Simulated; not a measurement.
# InSe monolayer compressed by 3 %: density of states by element and shell

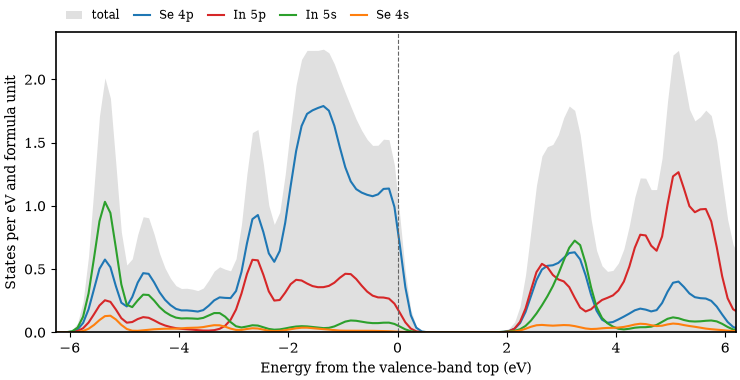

InSe monolayer compressed by 3 %; a = 3.880 Å in the plane. A PBEsol calculation by the program (a plane-wave cutoff of 420 eV and 12 × 12 × 1 k-points). The curves are smoothed (Gaussian, σ = 0.14 eV). Zero is the top of the valence band.

The uppermost 1 eV of the filled states is mainly Se 4p (71 %) with In 5p (21 %). The gap is 2.1 eV wide. The tallest filled peak in the plot stands near −1.4 eV and is mainly Se 4p (79 %) with In 5p (17 %). The upper valence band spans 5.7 eV and holds 7 electrons per formula unit.

PBEsol as a rule gives too small a gap. The run has no spin–orbit coupling, which matters for Se and In.

Run time: 6.9 s on 4 threads of Intel Xeon Platinum 8581C at 2.30GHz (Emerald Rapids), shared host (SCF, states at listed k-points and DOS, PBEsol, InSe, 4 atoms, k-mesh 12×12×1, cutoff 420 eV).
